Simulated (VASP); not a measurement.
**GeSb$_{4}$Te$_{7}$: 7 runs along one coordinate**

System: GeSb$_{4}$Te$_{7}$ (12 atoms in the cell).
Method: Kohn-Sham DFT of a periodic cell, PBE, VASP PAW PBE potentials, recommended, no spin polarisation (VASP 6.6.1).

The 7 runs differ only in the geometry, by an even scaling of the cell at fixed fractional positions. The structure derives from a Materials Project entry.

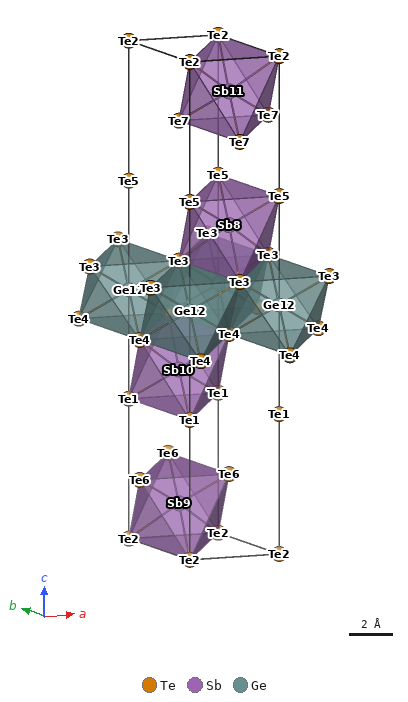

Figure 1. The structure of run 4 (polyhedral view of the cell of the calculation, seen at an oblique angle; polyhedra are completed across the faces of the cell; atoms are numbered from 1 in the order of the input).

### INCAR of run 4
```
SYSTEM = GeSb4Te7
PREC = Accurate ; ENCUT = 520
EDIFF = 1E-7 ; ISMEAR = -1
SIGMA = 0.05 ; LREAL = .FALSE.
LASPH = .TRUE. ; NELM = 80
ALGO = Normal ; ISIF = 2
LWAVE = .FALSE. ; LCHARG = .FALSE.
GGA = PE ; NBANDS = 50
```

### KPOINTS of run 4
```
Automatic mesh
0
G
  7 7 2
  0 0 0
```

### POSCAR of run 4
```
GeSb4Te7
1.0
    4.2893002584      0.0000000000      0.0000000000
   -2.1446501292      3.7146429882      0.0000000000
    0.0000000000      0.0000000000     24.6377784500
Te Sb Ge
7 4 1
Direct
    0.0000000000      0.0000000000      0.2810217100
    0.0000000000      0.0000000000      0.0000000000
    0.3333333333      0.6666666667      0.5686057000
    0.6666666667      0.3333333333      0.4313943000
    0.0000000000      0.0000000000      0.7189782900
    0.6666666667      0.3333333333      0.1502681300
    0.3333333333      0.6666666667      0.8497318700
    0.6666666667      0.3333333333      0.6502485000
    0.3333333333      0.6666666667      0.0811013800
    0.3333333333      0.6666666667      0.3497515000
    0.6666666667      0.3333333333      0.9188986200
    0.0000000000      0.0000000000      0.5000000000
```

Command:
```bash
cat potpaw_PBE.64/Te/POTCAR potpaw_PBE.64/Sb/POTCAR potpaw_PBE.64/Ge_d/POTCAR > POTCAR
mpirun -np 1 vasp_std > vasp.out
```

Run 3 has the same physical settings and fractional positions; its lattice vectors (Å) are:
```
   4.260512    0.000000    0.000000
  -2.130256    3.689712    0.000000
   0.000000    0.000000   24.472419
```

### Results, with one run withheld

```csv
run,volume per atom (Å³),"free energy per atom, from the lowest run given (meV)",pressure (GPa),gap on the mesh (eV)
1,30.750,30.66,4.27,0.37
2,31.405,15.94,2.96,0.38
3,32.059,?,?,?
4,32.713,1.10,0.74,0.40
5,33.368,0.00,−0.20,0.41
6,34.022,2.55,−1.04,0.42
7,34.676,8.36,−1.80,0.43
```

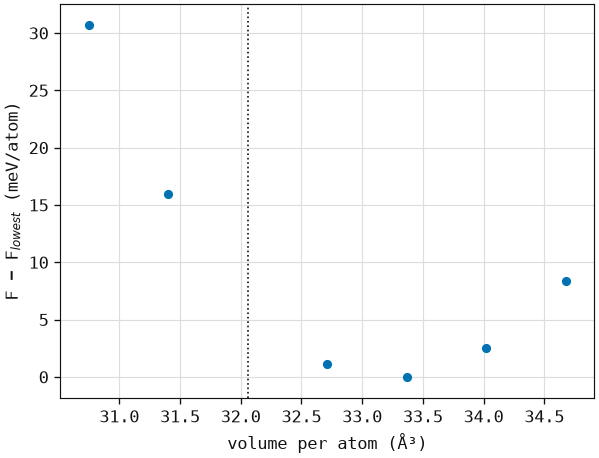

Figure 2. Free energy per atom of the runs given; the dotted line marks run 3.

Fit the runs given and predict run 3.

A cubic polynomial in V^(−2/3) (the Birch–Murnaghan form), fitted to the 6 runs given, misses them by at most 0.01 meV per atom. With x = V^(−2/3) − 0.09765 Å⁻², it reads F = 0.84862 + 2079.3 x + 1.1618e+06 x² + 2.5072e+06 x³ (meV per atom). At run 3 it gives 6.26 meV per atom, and the run itself gives 6.25. The slope of the fit gives a pressure −dF/dV of 1.80 GPa there, and the run prints 1.79 GPa. The fit has its minimum at 33.228 Å³ per atom, where V d²F/dV² gives 46.3 GPa. Cell shape and fractional positions are held, so this is the stiffness under even scaling; the relaxed bulk modulus wasn't computed and can be far lower in a crystal of layers, chains or molecules like this one. The gap on the mesh goes, without turning, from 0.37 eV in run 1 to 0.43 eV in run 7; run 3 has 0.39 eV. These are gaps of this functional on this mesh, which can miss the band edges; they aren't the measured gap.

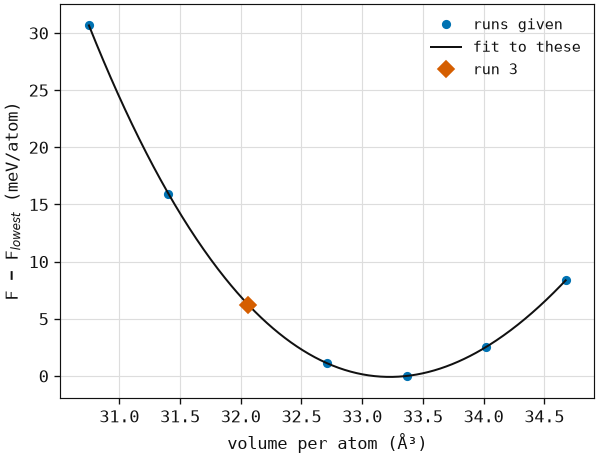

Figure 3. The fit and the withheld run.

### OSZICAR and lines of OUTCAR (run 3)
```
N       E                     dE             d eps       ncg     rms          rms(c)
DAV:   1     0.567541214498E+03    0.56754E+03   -0.27188E+04  1732   0.153E+03
DAV:   2     0.431908409137E+02   -0.52435E+03   -0.50022E+03  1792   0.325E+02
DAV:   3    -0.393427119673E+02   -0.82534E+02   -0.78488E+02  1934   0.121E+02
DAV:   4    -0.445614463691E+02   -0.52187E+01   -0.51052E+01  1900   0.339E+01
DAV:   5    -0.447787369063E+02   -0.21729E+00   -0.21624E+00  2364   0.681E+00    0.129E+01
DAV:   6    -0.444530403117E+02    0.32570E+00   -0.58984E-01  2264   0.324E+00    0.875E+00
DAV:   7    -0.445675297363E+02   -0.11449E+00   -0.92860E-01  2036   0.423E+00    0.200E+00
DAV:   8    -0.444820055042E+02    0.85524E-01   -0.44997E-01  2134   0.354E+00    0.118E+00
DAV:   9    -0.444676344935E+02    0.14371E-01   -0.66859E-02  1982   0.124E+00    0.773E-01
DAV:  10    -0.444685241428E+02   -0.88965E-03   -0.28597E-02  1880   0.503E-01    0.390E-01
DAV:  11    -0.444685964202E+02   -0.72277E-04   -0.17672E-03  2128   0.233E-01    0.136E-01
DAV:  12    -0.444687162259E+02   -0.11981E-03   -0.93446E-04  1992   0.124E-01    0.575E-02
DAV:  13    -0.444687198529E+02   -0.36270E-05   -0.12989E-04  2066   0.452E-02    0.320E-02
DAV:  14    -0.444687213664E+02   -0.15135E-05   -0.19304E-05  2176   0.235E-02    0.162E-02
DAV:  15    -0.444687236082E+02   -0.22418E-05   -0.13609E-05  1908   0.145E-02    0.678E-03
DAV:  16    -0.444687238448E+02   -0.23662E-06   -0.99098E-07  2000   0.367E-03    0.469E-03
DAV:  17    -0.444687236502E+02    0.19461E-06   -0.32928E-07  1676   0.220E-03    0.105E-03
DAV:  18    -0.444687235544E+02    0.95872E-07   -0.67946E-08  1010   0.109E-03
   1 F= -.44468724E+02 E0= -.44468525E+02  d E =-.397192E-03
[... from OUTCAR:]
  free energy    TOTEN  =       -44.46872355 eV
  energy without entropy =      -44.46832636  energy(sigma->0) =      -44.46852496
 E-fermi :   6.2951     XC(G=0):  -9.2110     alpha+bet :-10.8575
  free  energy   TOTEN  =       -44.4687235544 eV
  energy  without entropy=      -44.4683263621  energy(sigma->0) =      -44.46852496
```

Wall time of the runs with 12 atoms in the input: PBE single point, 4.8 min; PBE equation of state (6 runs), 4.7 to 6.1 min each. They ran on one MPI rank of AMD EPYC 9R14 (Zen 4). Each time covers all that its run computed. The hosts were shared with other jobs.
